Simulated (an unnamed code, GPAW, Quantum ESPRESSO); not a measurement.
# Bilayer ZnCl2: surface electronic structure, part 5 of 8

Aim: the bands that angle-resolved photoemission would see on bilayer ZnCl2, and the vacuum level.

unnamed code, Quantum ESPRESSO 7.5 and GPAW 26.7.0; DFT, LDA, plane-wave PAW, default files, scalar-relativistic (the session's first sound run).

So far. Step 4 (Bands by layer): The largest force component on a free atom is 0.076 eV/Å. The relaxation held a dispersion term that this run leaves out, so the two needn't agree; the term doesn't enter the levels.

## (7) Projected DOS and spectra

Level of this step: DFT, LDA, plane waves, ultrasoft GBRV pseudopotentials, scalar-relativistic (Quantum ESPRESSO).

projwfc.x splits the states by atom and shell, which the spectra need, since each shell has its own cross section.

projwfc.in reads:

```
&projwfc
  prefix = 'pes'
  outdir = './tmp'
  filpdos = 'pes'
  ngauss = 0
  degauss = 0.00882
  DeltaE = 0.05
  Emin = -29.49
  Emax = 12.51
/
```

On the command line:

```
$ OMP_NUM_THREADS=1 mpirun -n 4 projwfc.x -in projwfc.in > projwfc.out
```

Output:

```text
[banner, memory and clock lines left out]
Program PROJWFC v.7.5 starts

          URL

     ./tmp/pes.save/

     IMPORTANT: XC functional enforced from input :
     Exchange-correlation= PZ
                           (   1   1   0   0   0   0   0)
     Any further DFT definition will be discarded
     Please, verify this is what you really want

     negative rho (up, down):  5.909E-02 0.000E+00

     Gaussian broadening (read from input): ngauss,degauss=   0    0.008820

     Calling projwave ....
     one sub-group per band group will be used

     linear algebra parallelized on   4 procs

  Problem Sizes
  natomwfc =           42
  nx       =           21
  nbnd     =           43
  nkstot   =           25
  npwx     =         2114
  nkb      =          108

     Atomic states used for projection
     (read from pseudopotential files):

     state #   1: atom   1 (Cl ), wfc  1 (l=0 m= 1)
     state #   2: atom   1 (Cl ), wfc  2 (l=1 m= 1)
     state #   3: atom   1 (Cl ), wfc  2 (l=1 m= 2)
     state #   4: atom   1 (Cl ), wfc  2 (l=1 m= 3)
     state #   5: atom   2 (Zn ), wfc  1 (l=0 m= 1)
     state #   6: atom   2 (Zn ), wfc  2 (l=1 m= 1)
     state #   7: atom   2 (Zn ), wfc  2 (l=1 m= 2)
     state #   8: atom   2 (Zn ), wfc  2 (l=1 m= 3)
     state #   9: atom   2 (Zn ), wfc  3 (l=2 m= 1)
     state #  10: atom   2 (Zn ), wfc  3 (l=2 m= 2)
     state #  11: atom   2 (Zn ), wfc  3 (l=2 m= 3)
     state #  12: atom   2 (Zn ), wfc  3 (l=2 m= 4)
     state #  13: atom   2 (Zn ), wfc  3 (l=2 m= 5)
     state #  14: atom   2 (Zn ), wfc  4 (l=0 m= 1)
     state #  15: atom   2 (Zn ), wfc  5 (l=1 m= 1)
     state #  16: atom   2 (Zn ), wfc  5 (l=1 m= 2)
     state #  17: atom   2 (Zn ), wfc  5 (l=1 m= 3)
     state #  18: atom   3 (Cl ), wfc  1 (l=0 m= 1)
     state #  19: atom   3 (Cl ), wfc  2 (l=1 m= 1)
     state #  20: atom   3 (Cl ), wfc  2 (l=1 m= 2)
     state #  21: atom   3 (Cl ), wfc  2 (l=1 m= 3)
     state #  22: atom   4 (Cl ), wfc  1 (l=0 m= 1)
     state #  23: atom   4 (Cl ), wfc  2 (l=1 m= 1)
     state #  24: atom   4 (Cl ), wfc  2 (l=1 m= 2)
     state #  25: atom   4 (Cl ), wfc  2 (l=1 m= 3)
     state #  26: atom   5 (Zn ), wfc  1 (l=0 m= 1)
     state #  27: atom   5 (Zn ), wfc  2 (l=1 m= 1)
     state #  28: atom   5 (Zn ), wfc  2 (l=1 m= 2)
     state #  29: atom   5 (Zn ), wfc  2 (l=1 m= 3)
     state #  30: atom   5 (Zn ), wfc  3 (l=2 m= 1)
     state #  31: atom   5 (Zn ), wfc  3 (l=2 m= 2)
     state #  32: atom   5 (Zn ), wfc  3 (l=2 m= 3)
     state #  33: atom   5 (Zn ), wfc  3 (l=2 m= 4)
     state #  34: atom   5 (Zn ), wfc  3 (l=2 m= 5)
     state #  35: atom   5 (Zn ), wfc  4 (l=0 m= 1)
     state #  36: atom   5 (Zn ), wfc  5 (l=1 m= 1)
     state #  37: atom   5 (Zn ), wfc  5 (l=1 m= 2)
     state #  38: atom   5 (Zn ), wfc  5 (l=1 m= 3)
     state #  39: atom   6 (Cl ), wfc  1 (l=0 m= 1)
     state #  40: atom   6 (Cl ), wfc  2 (l=1 m= 1)
     state #  41: atom   6 (Cl ), wfc  2 (l=1 m= 2)
     state #  42: atom   6 (Cl ), wfc  2 (l=1 m= 3)

 k =   0.0000000000  0.0000000000  0.0000000000
==== e(   1) =  -125.76358 eV ====
     psi = 0.498*[#   5]+0.498*[#  26]
    |psi|^2 = 1.000
==== e(   2) =  -125.76358 eV ====
     psi = 0.498*[#   5]+0.498*[#  26]
    |psi|^2 = 1.000
==== e(   3) =   -80.41434 eV ====
     psi = 0.500*[#   6]+0.500*[#  27]
    |psi|^2 = 1.000
==== e(   4) =   -80.41432 eV ====
     psi = 0.500*[#   6]+0.500*[#  27]
    |psi|^2 = 1.000
==== e(   5) =   -80.40704 eV ====
     psi = 0.499*[#   7]+0.499*[#  28]
    |psi|^2 = 1.000
==== e(   6) =   -80.40704 eV ====
     psi = 0.499*[#   7]+0.499*[#  28]
    |psi|^2 = 1.000
==== e(   7) =   -80.40620 eV ====
     psi = 0.499*[#   8]+0.499*[#  29]
    |psi|^2 = 1.000
==== e(   8) =   -80.40619 eV ====
     psi = 0.499*[#   8]+0.499*[#  29]
    |psi|^2 = 1.000
==== e(   9) =   -17.13298 eV ====
     psi = 0.282*[#  18]+0.282*[#  22]+0.105*[#  14]+0.105*[#  35]+0.087*[#   1]
          +0.087*[#  39]+0.023*[#  15]+0.023*[#  36]+0.001*[#   2]+0.001*[#  40]

    |psi|^2 = 0.998
==== e(  10) =   -16.82419 eV ====
     psi = 0.236*[#   1]+0.236*[#  39]+0.142*[#  18]+0.142*[#  22]+0.102*[#  14]
          +0.102*[#  35]+0.010*[#  15]+0.010*[#  36]+0.005*[#  19]+0.005*[#  23]
          +0.003*[#   2]+0.003*[#  40]
    |psi|^2 = 0.998
==== e(  11) =   -16.44337 eV ====
     psi = 0.299*[#   1]+0.299*[#  39]+0.103*[#  15]+0.103*[#  36]+0.075*[#  18]
          +0.075*[#  22]+0.011*[#  14]+0.011*[#  35]+0.010*[#  12]+0.010*[#  33]
          +0.002*[#   2]+0.002*[#  40]
    |psi|^2 = 0.998
==== e(  12) =   -16.19199 eV ====
     psi = 0.264*[#  18]+0.264*[#  22]+0.144*[#   1]+0.144*[#  39]+0.073*[#  15]
          +0.073*[#  36]+0.012*[#  12]+0.012*[#  33]+0.003*[#  19]+0.003*[#  23]
          +0.003*[#  14]+0.003*[#  35]
    |psi|^2 = 0.998
==== e(  13) =    -8.29896 eV ====
     psi = 0.427*[#  10]+0.427*[#  31]+0.066*[#  20]+0.066*[#  24]+0.003*[#   3]
          +0.003*[#  41]+0.002*[#  16]+0.002*[#  37]
    |psi|^2 = 0.998
==== e(  14) =    -8.25415 eV ====
     psi = 0.438*[#  10]+0.438*[#  31]+0.056*[#  20]+0.056*[#  24]+0.003*[#   3]
          +0.003*[#  41]+0.002*[#  16]+0.002*[#  37]
    |psi|^2 = 0.998
==== e(  15) =    -8.23950 eV ====
     psi = 0.438*[#  11]+0.438*[#  32]+0.055*[#   4]+0.055*[#  42]+0.004*[#  21]
          +0.004*[#  25]+0.002*[#  17]+0.002*[#  38]
    |psi|^2 = 0.998
==== e(  16) =    -8.23437 eV ====
     psi = 0.439*[#  11]+0.439*[#  32]+0.055*[#   4]+0.055*[#  42]+0.003*[#  21]
          +0.003*[#  25]+0.002*[#  17]+0.002*[#  38]
    |psi|^2 = 0.998
[...]
psi = 0.302*[#  12]+0.302*[#  33]+0.096*[#   9]+0.096*[#  30]+0.082*[#  19]
          +0.082*[#  23]+0.011*[#  15]+0.011*[#  36]+0.004*[#  14]+0.004*[#  35]
          +0.002*[#  18]+0.002*[#  22]+0.001*[#   2]+0.001*[#  40]
[...]
psi = 0.286*[#  12]+0.286*[#  33]+0.146*[#   9]+0.146*[#  30]+0.051*[#   2]
          +0.051*[#  40]+0.006*[#  15]+0.006*[#  36]+0.005*[#   1]+0.005*[#  39]
          +0.004*[#  14]+0.004*[#  35]
[...]
psi = 0.314*[#   9]+0.314*[#  30]+0.117*[#  12]+0.117*[#  33]+0.050*[#   2]
          +0.050*[#  40]+0.006*[#  14]+0.006*[#  19]+0.006*[#  23]+0.006*[#  35]
          +0.005*[#   1]+0.005*[#  39]+0.002*[#  15]+0.002*[#  36]
[...]
psi = 0.300*[#   9]+0.300*[#  30]+0.155*[#  12]+0.155*[#  33]+0.032*[#  19]
          +0.032*[#  23]+0.007*[#  18]+0.007*[#  22]+0.003*[#  14]+0.003*[#  35]
          +0.001*[#  15]+0.001*[#  36]
[...]
psi = 0.500*[#  13]+0.500*[#  34]
[...]
psi = 0.500*[#  13]+0.500*[#  34]
[...]
+0.002*[#   1]+0.002*[#  39]
[...]
+0.003*[#  14]+0.003*[#  35]+0.001*[#  19]+0.001*[#  23]
[...]
k =   0.0000000000  0.2521899925  0.0000000000
[...]
psi = 0.495*[#   5]+0.495*[#  26]+0.003*[#  17]+0.003*[#  38]
[...]
psi = 0.495*[#   5]+0.495*[#  26]+0.003*[#  17]+0.003*[#  38]
[...]
+0.002*[#  12]+0.002*[#  33]
[...]
+0.003*[#  19]+0.003*[#  23]+0.001*[#   2]+0.001*[#  40]
[...]
+0.001*[#  40]
[...]
+0.002*[#  23]
[...]
+0.005*[#  21]+0.005*[#  25]+0.002*[#  14]+0.002*[#  35]
[...]
+0.005*[#  21]+0.005*[#  25]+0.002*[#  15]+0.002*[#  36]
[...]
+0.002*[#  17]+0.002*[#  38]+0.001*[#   1]+0.001*[#  39]
[...]
+0.002*[#  35]
[...]
+0.001*[#  25]
[...]
psi = 0.493*[#  13]+0.493*[#  34]+0.005*[#   3]+0.005*[#  41]
[...]
psi = 0.493*[#  13]+0.493*[#  34]+0.005*[#   3]+0.005*[#  41]
[...]
+0.004*[#  18]+0.004*[#  22]+0.001*[#  17]+0.001*[#  38]
[...]
+0.002*[#  15]+0.002*[#  36]
[...]
+0.002*[#  18]+0.002*[#  22]+0.001*[#  15]+0.001*[#  36]
[...]
+0.002*[#  30]
[...]
k =   0.0000000000  0.3782849887  0.0000000000
[...]
psi = 0.490*[#  13]+0.490*[#  34]+0.009*[#   3]+0.009*[#  41]
[...]
psi = 0.490*[#  13]+0.490*[#  34]+0.009*[#   3]+0.009*[#  41]
[...]
k =   0.0000000000 -0.5043799849  0.0000000000
[...]
psi = 0.498*[#   5]+0.498*[#  26]+0.001*[#   4]+0.001*[#  42]
[...]
psi = 0.498*[#   5]+0.498*[#  26]+0.001*[#   4]+0.001*[#  42]
[...]
psi = 0.489*[#  13]+0.489*[#  34]+0.010*[#   3]+0.010*[#  41]
[...]
psi = 0.489*[#  13]+0.489*[#  34]+0.010*[#   3]+0.010*[#  41]
[...]
psi = 0.488*[#   3]+0.488*[#  41]+0.010*[#  13]+0.010*[#  34]
[...]
psi = 0.488*[#   3]+0.488*[#  41]+0.010*[#  13]+0.010*[#  34]
[...]
psi = 0.362*[#  16]+0.362*[#  37]+0.035*[#  20]+0.035*[#  24]
[...]
k =   0.1250000000  0.0000000000  0.0000000000
[...]
psi = 0.496*[#   5]+0.496*[#  26]+0.002*[#  16]+0.002*[#  37]
[...]
psi = 0.496*[#   5]+0.496*[#  26]+0.002*[#  16]+0.002*[#  37]
[...]
psi = 0.497*[#  13]+0.497*[#  34]+0.002*[#  21]+0.002*[#  25]
[...]
psi = 0.498*[#  13]+0.498*[#  34]+0.002*[#  21]+0.002*[#  25]
[...]
k =   0.1250000000  0.1260949962  0.0000000000
[...]
k =   0.1250000000  0.2521899925  0.0000000000
[...]
psi = 0.495*[#   5]+0.495*[#  26]+0.002*[#  17]+0.002*[#  38]
[...]
psi = 0.495*[#   5]+0.495*[#  26]+0.002*[#  17]+0.002*[#  38]
[...]
k =   0.1250000000  0.3782849887  0.0000000000
[...]
+0.022*[#   4]+0.022*[#  42]+0.009
[... cut ...]
12]+0.021*[#  33]
[...]
+0.006*[#  34]+0.001*[#  18]+0.001*[#  22]
[...]
+0.002*[#  38]+0.002*[#   4]+0.002*[#  42]
[...]
+0.002*[#  14]+0.002*[#  35]+0.001*[#  16]+0.001*[#  37]
[...]
+0.002*[#  26]+0.002*[#  39]
[...]
+0.003*[#  21]+0.003*[#  25]
[...]
+0.001*[#  21]+0.001*[#  25]
[...]
+0.002*[#  21]+0.002*[#  25]
[...]
k =   0.3750000000  0.3782849887  0.0000000000
[...]
psi = 0.497*[#   5]+0.497*[#  26]
[...]
psi = 0.497*[#   5]+0.497*[#  26]
[...]
psi = 0.499*[#   6]+0.499*[#  27]
[...]
psi = 0.499*[#   6]+0.499*[#  27]
[...]
psi = 0.500*[#   7]+0.500*[#  28]
[...]
psi = 0.500*[#   7]+0.500*[#  28]
[...]
psi = 0.500*[#   8]+0.500*[#  29]
[...]
psi = 0.500*[#   8]+0.500*[#  29]
[...]
+0.009*[#  14]+0.009*[#  35]+0.006*[#  15]+0.006*[#  36]
[...]
+0.001*[#  38]+0.001*[#  41]
[...]
+0.006*[#  25]+0.002*[#   9]+0.002*[#  30]
[...]
+0.005*[#  36]+0.002*[#   3]+0.002*[#  41]
[...]
+0.001*[#  37]+0.001*[#  17]+0.001*[#  38]
[...]
+0.001*[#  31]
[...]
+0.006*[#  22]+0.003*[#  13]+0.003*[#  34]
[...]
+0.006*[#  39]+0.002*[#  13]+0.002*[#  34]
[...]
+0.002*[#  38]
[...]
+0.002*[#  37]+0.001*[#   1]+0.001*[#  39]
[...]
+0.001*[#  25]
[...]
+0.001*[#  34]
[...]
+0.002*[#  40]
[...]
+0.001*[#  39]
[...]
+0.001*[#  14]+0.001*[#  35]
[...]
+0.002*[#  30]+0.002*[#  38]+0.002*[#  20]+0.002*[#  24]
[...]
+0.001*[#   4]+0.001*[#  42]+0.001*[#  15]+0.001*[#  36]
[...]
+0.002*[#  14]+0.002*[#  35]+0.002*[#   4]+0.002*[#  42]
[...]
psi = 0.189*[#  21]+0.189*[#  25]+0.177*[#   3]+0.177*[#  41]+0.079*[#  19]
[...]
|psi|^2 = 0.998
==== e(  35) =     3.59595 eV ====
     psi = 0.223*[#  14]+0.223*[#  35]+0.069*[#   4]+0.069*[#  42]+0.048*[#  17]
[...]
+0.001*[#  26]
    |psi|^2 = 0.844
==== e(  36) =     3.61181 eV ====
     psi = 0.116*[#  14]+0.116*[#  35]+0.106*[#  17]+0.106*[#  38]+0.039*[#  20]
[...]
+0.003*[#   3]+0.003*[#  41]+0.001*[#  11]+0.001*[#  32]
    |psi|^2 = 0.830
==== e(  37) =     4.00793 eV ====
     psi = 0.172*[#  16]+0.172*[#  37]+0.122*[#  14]+0.122*[#  35]+0.031*[#  20]
[...]
+0.001*[#   1]
    |psi|^2 = 0.799
==== e(  38) =     4.06885 eV ====
     psi = 0.150*[#  16]+0.150*[#  37]+0.109*[#  17]+0.109*[#  38]+0.054*[#  14]
[...]
+0.003*[#   3]+0.003*[#  41]+0.002*[#   4]+0.002*[#  42]
    |psi|^2 = 0.840
==== e(  39) =     4.59853 eV ====
     psi = 0.150*[#  17]+0.150*[#  38]+0.127*[#  16]+0.127*[#  37]+0.032*[#  19]
          +0.032*[#  23]+0.024*[#   2]+0.024*[#  40]+0.022*[#   1]+0.022*[#  39]
          +0.012*[#  18]+0.012*[#  22]+0.008*[#   3]+0.008*[#  41]+0.005*[#  21]
          +0.005*[#  25]+0.001*[#  14]+0.001*[#  35]+0.001*[#  10]
    |psi|^2 = 0.773
==== e(  40) =     4.60923 eV ====
     psi = 0.173*[#  17]+0.173*[#  38]+0.100*[#  16]+0.100*[#  37]+0.042*[#  14]
          +0.042*[#  35]+0.028*[#   4]+0.028*[#  42]+0.027*[#  19]+0.027*[#  23]
          +0.016*[#   2]+0.016*[#  40]+0.009*[#   1]+0.009*[#  39]+0.009*[#  15]
          +0.009*[#  36]+0.006*[#  18]+0.006*[#  22]+0.002*[#  21]+0.002*[#  25]
          +0.001*[#  11]+0.001*[#  32]
    |psi|^2 = 0.833
==== e(  41) =     6.54032 eV ====
     psi = 0.015*[#  17]+0.015*[#  38]+0.009*[#  15]+0.009*[#  36]+0.006*[#  16]
          +0.006*[#  37]+0.003*[#   2]+0.002*[#   3]+0.003*[#  40]+0.002*[#  41]
          +0.002*[#  21]+0.002*[#  25]+0.002*[#  19]+0.002*[#  20]+0.002*[#  23]
          +0.002*[#  24]+0.001*[#  18]+0.001*[#  22]+0.001*[#   1]+0.001*[#  14]
          +0.001*[#  35]+0.001*[#  39]
    |psi|^2 = 0.087
==== e(  42) =     6.93807 eV ====
     psi = 0.014*[#  16]+0.014*[#  37]+0.007*[#  14]+0.007*[#  35]+0.003*[#
```

Numbers from this step:

```
gap from the DOS mesh                          : 3.965 eV
share of occupied states in no projected shell : 0.003 of the occupied states in the window
```

Simulated valence spectra by photon energy, shown to 13 eV, since a deeper line would dwarf them at some energies; the 100 % can be that line's tail at the edge; this run's widths, added to any smearing of the DOS itself: Gaussian 0.3 eV, Lorentzian 0.1 eV. Table of intensity by binding energy, zero at the valence-band maximum; values in % of the maximum within 13 eV:

```tsv
binding energy (eV)	21.2 eV	100 eV	250 eV	1486.7 eV	5414.7 eV
0	19.3	2.08	1.88	3.28	5.78
2	57.5	7.47	6.85	11.3	20.4
4	19.2	4.68	4.52	7.01	17.4
6	25.4	29.9	29.9	30.6	32.3
8	0.277	0.258	0.257	0.282	0.385
10	0.109	0.0881	0.0876	0.123	0.298
12	-	0.0709	0.0710	0.208	0.935
```

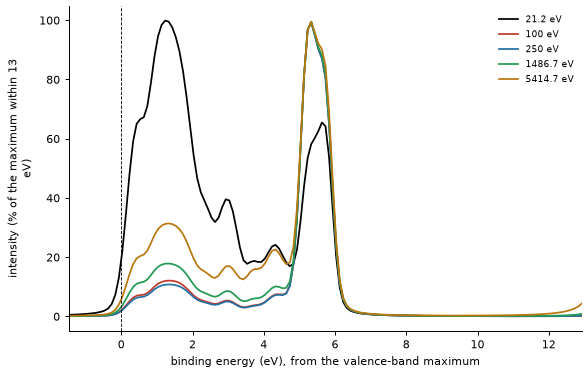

Intensity against binding energy.

Spectra as before, but with a recipe of its own (widths, and in some runs the light), which changes peak heights and what is resolved: Gaussian 0.3 eV, Lorentzian 0.1 eV plus 0 times the binding energy, unpolarised light, analyser at 45°, emission 60° from the normal, Fermi edge at 300 K; some photon energies differ too.

[end of part 5 of 8]

[Logs are printed without paths, hosts, clocks, repeated set-up lines and the standing remarks that a program may print on its own settings, such as how far it seeks lower states.]

[Hosts, paths, dates, database ids (printed as entryN), source tags and the programs' standing remarks are cut or masked in the printed files.]

[Maps of the electrostatic potential energy from the unnamed code leave out the sawtooth potential of an applied field or a dipole correction, so their vacuum need not be flat; work functions include it.]
